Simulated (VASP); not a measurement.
# RPA total energies of C (Graphite 3R)

How do cheaper functionals compare with the RPA for C (Graphite 3R), and at what cost? The scan starts from a database cell, scaled to the smallest volume of the series. The cell has space group R-3m. The start is a cell from a database of measured crystal structures.

Program: VASP 6.6.1. Level of theory: LDA; plane waves and PAW (C_GW), in the first sound run; inputs show where later runs differ. Results are calculated unless marked as measured.

The database entry behind the starting cell is an old determination (1942), so it need not match the best structure at ambient conditions.

## 1. The starting structure

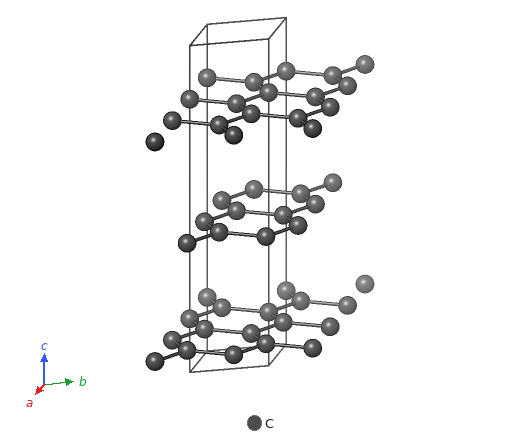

Start, viewed slightly off an axis; carbon dark grey. 3×2×1 cells are drawn. This picture shows the conventional cell, with its axes. Bonds to atoms that aren't drawn are left out. Some periodic images of atoms are drawn too.

## 2. Orbitals, volume ratio 0.92

RPA gives no stress here, so the energy is scanned over volumes, at one cutoff and mesh. Volumes are given as ratios to a reference cell, and this first cell is that cell scaled to 0.92. Each point starts from LDA orbitals, tightly converged.

INCAR reads:

```
SYSTEM = C
PREC = Accurate
ENCUT = 560
EDIFF = 1E-08
NELM = 100
ISMEAR = 0
SIGMA = 0.05
LREAL = .FALSE.
ALGO = Normal
GGA = CA
NBANDS = 10
LORBIT = 11
LWAVE = .TRUE.
LCHARG = .FALSE.
KPAR = 4
```

POSCAR reads:

```
C
1.0
    1.1943670030      0.6895681107      3.2552659373
   -1.1943670030      0.6895681107      3.2552659373
    0.0000000000     -1.3791362214      3.2552659373
C
2
Direct
    0.8360000000      0.8360000000      0.8360000000
    0.1640000000      0.1640000000      0.1640000000
```

KPOINTS reads:

```
Automatic mesh
0
Gamma
8 8 8
0 0 0
```

The projector-augmented-wave data sets are C_GW (LDA family, release 64).

Started as:

```sh
$ mpirun -np 4 vasp_std
```

The log of the run:

```text
[banner, memory and clock lines left out]
running    4 mpi-ranks, on    1 nodes
 distrk:  each k-point on    1 cores,    4 groups
 distr:  one band on    1 cores,    1 groups

 POSCAR found type information on POSCAR C
 POSCAR found :  1 types and       2 ions
 LDA part: xc-table for (Slater(with rela. corr.)+CA(PZ))
 , standard interpolation
 POSCAR, INCAR and KPOINTS ok, starting setup
 FFT: planning ... GRIDC
 FFT: planning ... GRID_SOFT
 FFT: planning ... GRID
 WAVECAR not read
 entering main loop
       N       E                     dE             d eps       ncg     rms          rms(c)
DAV:   1     0.265863575683E+02    0.26586E+02   -0.48858E+03  1324   0.802E+02
DAV:   2    -0.205926219234E+02   -0.47179E+02   -0.43751E+02  1758   0.249E+02
DAV:   3    -0.219348212564E+02   -0.13422E+01   -0.13370E+01  1746   0.321E+01
DAV:   4    -0.219417900950E+02   -0.69688E-02   -0.69673E-02  1714   0.240E+00
DAV:   5    -0.219418133812E+02   -0.23286E-04   -0.23286E-04  1690   0.132E-01    0.639E+00
DAV:   6    -0.205833675030E+02    0.13584E+01   -0.13166E+00  1868   0.917E+00    0.326E+00
DAV:   7    -0.201656880128E+02    0.41768E+00   -0.12719E+00  1888   0.845E+00    0.544E-01
DAV:   8    -0.201652143632E+02    0.47365E-03   -0.19264E-02  1500   0.149E+00    0.887E-02
DAV:   9    -0.201649192869E+02    0.29508E-03   -0.77763E-04  1610   0.211E-01    0.191E-02
DAV:  10    -0.201649215418E+02   -0.22549E-05   -0.54088E-05  1816   0.625E-02    0.732E-03
DAV:  11    -0.201649214641E+02    0.77655E-07   -0.29856E-06  1590   0.163E-02    0.671E-04
DAV:  12    -0.201649214449E+02    0.19228E-07   -0.11493E-07  1566   0.271E-03    0.181E-04
DAV:  13    -0.201649214447E+02    0.23653E-09   -0.38031E-09  1040   0.590E-04
   1 F= -.20164921E+02 E0= -.20164921E+02  d E =-.290795E-14
 writing wavefunctions
```

Elapsed: 6 s, on 4 MPI ranks of Intel Xeon Platinum 8559C (Emerald Rapids), shared host; peak memory 0.49 GiB.

The logs omit lines about the potential files and the build; timing stands in the text.

From OUTCAR (step 2):

```text
ion  position               nearest neighbor table
   1  0.836  0.836  0.836-   2 1.38   2 1.38   2 1.38
   2  0.164  0.164  0.164-   1 1.38   1 1.38   1 1.38

  LATTYP: Found a trigonal (rhomboedric) cell.
 ALAT       =     3.5353603833
 COS(alpha) =     0.7717355882

 Subroutine GETGRP returns: Found 12 space group operations
 (whereof 12 operations were pure point group operations)

The static configuration has the point symmetry D_3d.

 Found     65 irreducible k-points:

   k-points           NKPTS =     65   k-points in BZ     NKDIM =     65   number of bands    NBANDS=     10

   dimension x,y,z NGX =    28 NGY =   28 NGZ =   28
   dimension x,y,z NGXF=    56 NGYF=   56 NGZF=   56

   ENCUT  =  560.0 eV  41.16 Ry    6.42 a.u.   6.82  6.82  6.82*2*pi/ulx,y,z

   NELECT =       8.0000    total number of electrons

 k-points in reciprocal lattice and weights: Automatic mesh
   0.00000000  0.00000000  0.00000000       0.002
   0.12500000  0.00000000  0.00000000       0.012
   0.25000000  0.00000000  0.00000000       0.012
   0.37500000  0.00000000 -0.00000000       0.012
   0.50000000  0.00000000  0.00000000       0.006
   0.12500000  0.12500000  0.00000000       0.012
   0.25000000  0.12500000 -0.00000000       0.023
   0.37500000  0.12500000  0.00000000       0.023
   0.50000000  0.12500000  0.00000000       0.023
[...]
-0.37500000  0.50000000  0.37500000       0.012
   0.50000000  0.50000000  0.50000000       0.002

 average (electrostatic) potential at core
       1 -53.9765       2 -53.9765

 E-fermi :   5.0669

 k-point     1 :       0.0000    0.0000    0.0000
  band No.  band energies     occupation
      1     -14.7714      2.00000
      2      -1.5844      2.00000
      3       2.5316      2.00000
      4       2.5316      2.00000
      5       9.1638      0.00000
      6      14.4170      0.00000
      7      14.4170      0.00000
      8      17.9012      0.00000
      9      20.6351      0.00000
    ...

 k-point     2 :       0.1250    0.0000    0.0000
  band No.  band energies     occupation
      1     -14.3739      2.00000
      2      -1.1802      2.00000
      3       1.1244      2.00000
      4       1.7632      2.00000
      5       9.7188      0.00000
      6      14.5912      0.00000
      7      16.0444      0.00000
      8      16.5372      0.00000
      9      21.1668      0.00000
    ...

 k-point     3 :       0.2500    0.0000    0.0000
  band No.  band energies     occupation
      1     -13.1933      2.00000
      2      -2.0025      2.00000
      3       0.0310      2.00000
      4       0.3449      2.00000
      5      11.2128      0.00000
      6      13.4519      0.00000
      7      14.6206      0.00000
      8      19.9099      0.00000
      9      22.2996      0.00000
    ...

  Total        3.4363976      3.4363976     -0.0350099      0.0000000     -0.0000000      0.0000000
  in kB      342.2640620    342.2640621     -3.4869759      0.0000000     -0.0000000      0.0000000
  external PRESSURE =     227.0137161 kB  Pullay stress =       0.0000000 kB

  energy-cutoff  :      560.00
  volume of cell :       16.09
      direct lattice vectors                 reciprocal lattice vectors
     1.194367003  0.689568111  3.255265937     0.418631793  0.241697178  0.102398188
    -1.194367003  0.689568111  3.255265937    -0.418631793  0.241697178  0.102398188
     0.000000000 -1.379136221  3.255265937     0.000000000 -0.483394357  0.102398188

 POSITION                                       TOTAL-FORCE (eV/Angst)
 -----------------------------------------------------------------------------------
      0.00000      0.00000      8.16421         0.000000      0.000000     -0.859807
      0.00000      0.00000      1.60159         0.000000     -0.000000      0.859807
 -----------------------------------------------------------------------------------
    total drift:                                0.000000     -0.000000      0.000000

  FREE ENERGIE OF THE ION-ELECTRON SYSTEM (eV)
  ---------------------------------------------------
  free  energy   TOTEN  =       -20.1649214447 eV

  energy  without entropy=      -20.1649214447  energy(sigma->0) =      -20.16492144

 total charge
# of ion       s       p       d       tot
------------------------------------------
    1        0.842   1.837   0.000   2.679
    2        0.842   1.837   0.000   2.679
--------------------------------------------------
tot          1.684   3.673   0.000   5.357

[... 3 further parts left out ...]
```

The gap is read on the k-mesh alone, so it is an upper bound where the band edges lie off the mesh.

This step gave:

* free energy (TOTEN): -20.16 eV
* Fermi energy: 5.067 eV
* pressure: 22.70 GPa
* gap on the k-mesh: 1.454 eV
* least direct gap on the k-mesh: 1.454 eV

## 3. Exact exchange, volume ratio 0.92

This step: Hartree-Fock energy on LDA orbitals; plane waves and PAW (C_GW) (VASP 6.6.1).

The Hartree-Fock energy is evaluated once on these orbitals (ALGO = Eigenval, NELM = 1), without letting them relax. It uses the mesh of the correlation step, and the total energy is their sum.

INCAR reads:

```
SYSTEM = C
PREC = Accurate
ENCUT = 560
ISMEAR = 0
SIGMA = 0.05
LREAL = .FALSE.
GGA = CA
NBANDS = 10
ALGO = Eigenval
NELM = 1
LHFCALC = .TRUE.
AEXX = 1
ALDAC = 0
AGGAC = 0
PRECFOCK = Normal
LWAVE = .FALSE.
LCHARG = .FALSE.
```

POSCAR is that of step 2.

KPOINTS is that of step 2.

The run starts from files that an earlier step left in the folder.

Started as:

```sh
$ mpirun -np 4 vasp_std
```

The log of the run:

```text
[banner, memory and clock lines left out]
running    4 mpi-ranks, on    1 nodes
 distrk:  each k-point on    4 cores,    1 groups
 distr:  one band on    1 cores,    4 groups

 POSCAR found type information on POSCAR C
 POSCAR found :  1 types and       2 ions
 LDA part: xc-table for (Slater(with rela. corr.)+CA(PZ))
 , standard interpolation
|                                                                             |
|           W    W    AA    RRRRR   N    N  II  N    N   GGGG   !!!           |
|           W    W   A  A   R    R  NN   N  II  NN   N  G    G  !!!           |
|           W    W  A    A  R    R  N N  N  II  N N  N  G       !!!           |
|           W WW W  AAAAAA  RRRRR   N  N N  II  N  N N  G  GGG   !            |
|           WW  WW  A    A  R   R   N   NN  II  N   NN  G    G                |
|           W    W  A    A  R    R  N    N  II  N    N   GGGG   !!!           |
|                                                                             |
|     The number of bands has been changed from the values supplied in        |
|     The orbitals not found in the WAVECAR file will be initialized with     |
|     random numbers, which is usually adequate. For correlated               |
|     calculations, however, you should redo the groundstate calculation.     |
|     I found NBANDS = 10. Now, NBANDS = 12.                                  |
|                                                                             |

 found WAVECAR, reading the header
  number of bands has changed, file:    10 present:    12
  trying to continue reading WAVECAR, but it might fail
 POSCAR, INCAR and KPOINTS ok, starting setup
 FFT: planning ... GRIDC
 FFT: planning ... GRID_SOFT
 FFT: planning ... GRID
 reading WAVECAR
 random initialization beyond band           10
 the WAVECAR file was read successfully
 initial charge from wavefunction
 entering main loop
       N       E                     dE             d eps       ncg     rms          rms(c)
EIG:   1    -0.304758890479E+02   -0.30476E+02    0.00000E+00     0   0.000E+00
   1 F= -.30475889E+02 E0= -.30475889E+02  d E =-.328645E-53
```

Run time: 3.9 min. Hardware: 4 MPI ranks; peak memory 0.48 GiB; 16 min of CPU time.

From OUTCAR (step 3):

```text
The static configuration has the point symmetry D_3d.

 Found     65 irreducible k-points:

   k-points           NKPTS =     65   k-points in BZ     NKDIM =    512   number of bands    NBANDS=     12

   NELECT =       8.0000    total number of electrons

  exchange ACFDT corr.  =         0.00000000  see jH, gK, PRB 81, 115126

 E-fermi :   5.3511

 k-point     1 :       0.0000    0.0000    0.0000
  band No.  band energies     occupation
      1     -25.1989      2.00000
      2      -6.1464      2.00000
      3      -1.2059      2.00000
      4      -1.2059      2.00000
      5      14.0025      0.00000
      6      21.6445      0.00000
      7      21.6445      0.00000
      8      28.1319      0.00000
      9      29.2519      0.00000
    ...

 k-point     2 :       0.1250    0.0000    0.0000
  band No.  band energies     occupation
      1     -24.6595      2.00000
      2      -5.5352      2.00000
      3      -3.1349      2.00000
      4      -2.2051      2.00000
      5      14.6633      0.00000
      6      21.6994      0.00000
      7      23.7370      0.00000
      8      26.0429      0.00000
      9      29.9651      0.00000
    ...

 POSITION                                       TOTAL-FORCE (eV/Angst)
 -----------------------------------------------------------------------------------
      0.00000      0.00000      8.16421         0.000000     -0.000000     -0.910204
      0.00000      0.00000      1.60159         0.000000      0.000000      0.910204
 -----------------------------------------------------------------------------------
    total drift:                               -0.000000      0.000000      0.000000

  FREE ENERGIE OF THE ION-ELECTRON SYSTEM (eV)
  ---------------------------------------------------
  free  energy   TOTEN  =       -30.4758890479 eV

  energy  without entropy=      -30.4758890479  energy(sigma->0) =      -30.47588905

[... 7 parts as in an earlier step ...]

[... 5 further parts left out ...]
```

This step gave:

* free energy (TOTEN): -30.48 eV

The Hartree-Fock energy on these orbitals is -15.2379 eV an atom.

## 4. Empty bands, volume ratio 0.92

This step: LDA; plane waves and PAW (C_GW) (VASP 6.6.1).

The next step needs empty bands that the ground-state run didn't converge, so the Hamiltonian is diagonalised exactly for NBANDS bands, in a single step. LOPTICS writes the k-derivatives of the orbitals (WAVEDER), which give the long-wavelength limit of the screening.

INCAR reads:

```
SYSTEM = C
PREC = Accurate
ENCUT = 560
ISMEAR = 0
SIGMA = 0.05
LREAL = .FALSE.
GGA = CA
NBANDS = 504
ALGO = Exact
NELM = 1
LWAVE = .TRUE.
LCHARG = .FALSE.
LOPTICS = .TRUE.
NEDOS = 1000
CSHIFT = 0.1
```

POSCAR is that of step 3.

KPOINTS is that of step 3.

Started as:

```sh
$ mpirun -np 4 vasp_std
```

The log of the run:

```text
[banner, memory and clock lines left out]
running    4 mpi-ranks, on    1 nodes
 distrk:  each k-point on    4 cores,    1 groups
 distr:  one band on    1 cores,    4 groups

 POSCAR found type information on POSCAR C
 POSCAR found :  1 types and       2 ions
 LDA part: xc-table for (Slater(with rela. corr.)+CA(PZ))
 , standard interpolation
 found WAVECAR, reading the header
  number of bands has changed, file:    10 present:   504
  trying to continue reading WAVECAR, but it might fail
 POSCAR, INCAR and KPOINTS ok, starting setup
 FFT: planning ... GRIDC
 FFT: planning ... GRID_SOFT
 FFT: planning ... GRID
 reading WAVECAR
 random initialization beyond band           10
 the WAVECAR file was read successfully
 initial charge from wavefunction
 entering main loop
       N       E                     dE             d eps       ncg     rms          rms(c)
DIA:   1    -0.201649214447E+02   -0.20165E+02    0.00000E+00     0   0.000E+00
   1 F= -.20164921E+02 E0= -.20164921E+02  d E =-.115603E-40
 writing wavefunctions
 optical routines
 imaginary and real dielectric function
 recalculating local potential from charge density
 direction            1
 direction            2
 direction            3
```

The job ended after 24 s (4 MPI ranks; peak memory 1 GiB).

Parts of OUTCAR (step 4):

```text
The static configuration has the point symmetry D_3d.

 Found     65 irreducible k-points:

   k-points           NKPTS =     65   k-points in BZ     NKDIM =     65   number of bands    NBANDS=    504

   NELECT =       8.0000    total number of electrons

 E-fermi :   5.2790

 k-point     1 :       0.0000    0.0000    0.0000
  band No.  band energies     occupation
      1     -14.7713      2.00000
      2      -1.5844      2.00000
      3       2.5316      2.00000
      4       2.5316      2.00000
      5       9.1638      0.00000
      6      14.4171      0.00000
      7      14.4171      0.00000
      8      17.9012      0.00000
      9      20.6351      0.00000
    ...

 k-point     2 :       0.1250    0.0000    0.0000
  band No.  band energies     occupation
      1     -14.3738      2.00000
      2      -1.1802      2.00000
      3       1.1244      2.00000
      4       1.7632      2.00000
      5       9.7188      0.00000
      6      14.5913      0.00000
      7      16.0444      0.00000
      8      16.5372      0.00000
      9      21.1668      0.00000
    ...

  Total        3.4363650      3.4363650     -0.0352496      0.0000000     -0.0000000     -0.0000000
  in kB      342.2608143    342.2608143     -3.5108486      0.0000000     -0.0000000     -0.0000000
  external PRESSURE =     227.0035933 kB  Pullay stress =       0.0000000 kB

 POSITION                                       TOTAL-FORCE (eV/Angst)
 -----------------------------------------------------------------------------------
      0.00000      0.00000      8.16421         0.000000     -0.000000     -0.859809
      0.00000      0.00000      1.60159         0.000000      0.000000      0.859809
 -----------------------------------------------------------------------------------
    total drift:                                0.000000     -0.000000      0.000000

 plasma frequency squared (from intraband transitions) (eV^2)
  --------------------------------------------------------------------------------------
       0.000       0.000       0.000
       0.000       0.000       0.000
       0.000      -0.000       0.000

[... 12 parts as in an earlier step ...]

[... 2 further parts left out ...]
```

WAVECAR now holds 504 bands for 8 electrons. Its independent-particle dielectric tensor has xx, yy, zz = 16.2, 16.2, 4.3 on this mesh, which isn't tested for convergence in mesh or bands and lacks local fields.

(Continued in part 2 of 8.)

[Lines on the potential files, build, host, timing and source positions are cut from VASP's logs without a mark.]

[Logs are printed without paths, hosts, clocks, repeated set-up lines and the standing remarks that a program may print on its own settings, such as how far it seeks lower states.]

[Hosts, paths, dates, database ids (printed as entryN), source tags and the programs' standing remarks are cut or masked in the printed files.]

[Pressures printed for these runs are not shown converged in the cutoff: they can be off by several GPa and have the wrong sign.]
